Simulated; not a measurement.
# The crystal structure of BaIBr

BaIBr in the orthorhombic space group Pnma, a = 8.599 Å, b = 5.006 Å and c = 9.956 Å. Cell and atoms were relaxed with PBEsol.

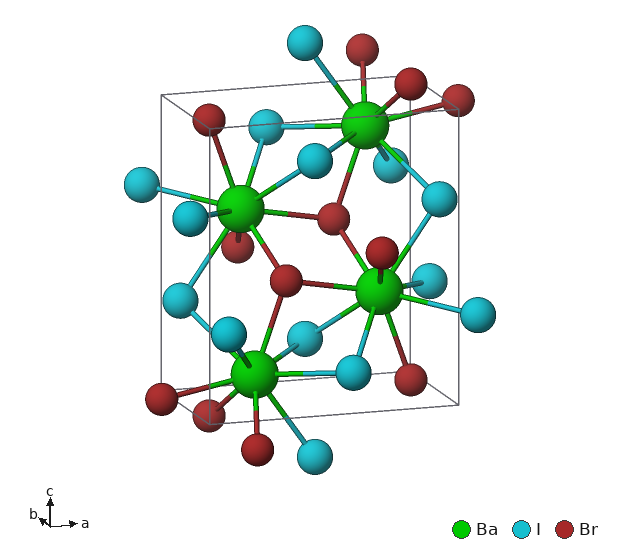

The frame is the conventional cell. Atoms beyond the cell are drawn where they complete the neighbours of those inside.

Each Ba has five I and four Br neighbours, four at 3.23–3.27 Å and five at 3.59–3.67 Å, at the corners of a distorted tricapped trigonal prism. Each I is bound to five Ba. Each Br is bound to four Ba. Taken together, the bonds run through the whole crystal in three dimensions.

The conventional cell holds 4 formula units in 428.6 Å³, which makes a density of 5.33 g/cm³.

Cost of the run (cell relaxation, PBEsol, BaIBr, 12 atoms, k-mesh 3×5×3, cutoff 420 eV): 1.8 min of wall time on 1 thread of Arm Neoverse V2, shared host.
